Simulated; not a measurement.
# The band structure of MgSe

A single layer of MgSe with a square cell, 2.7 Å from its lowest to its highest nuclei, a = 4.521 Å in the plane. The bands below were computed with PBE (a plane-wave cutoff of 420 eV and 6 × 6 × 1 k-points). Zero is the top of the valence band.

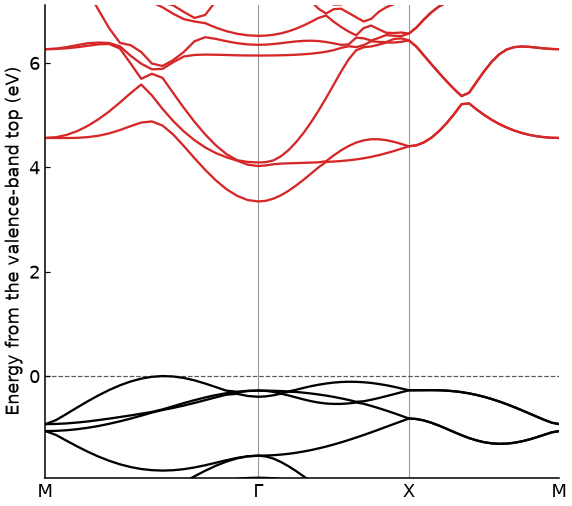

## Questions

1. Where on the path is the highest filled state?
2. Where does the lowest empty state lie?
3. Is the gap on this path direct, and how large is it?

## Answers

1. Between Γ and M (about 45 % of the way from Γ).
2. At Γ.
3. Indirect, 3.34 eV; the smallest vertical gap is 3.62 eV.

PBE as a rule gives too small a gap, so the measured one is probably larger. The run leaves out spin–orbit coupling, which splits some of these bands by up to a few tenths of an eV.

Measured cost: 4 s on 4 threads of Intel Xeon Platinum 8488C (Sapphire Rapids), shared host (SCF and bands, PBE, MgSe, 4 atoms, k-mesh 6×6×1, cutoff 420 eV).
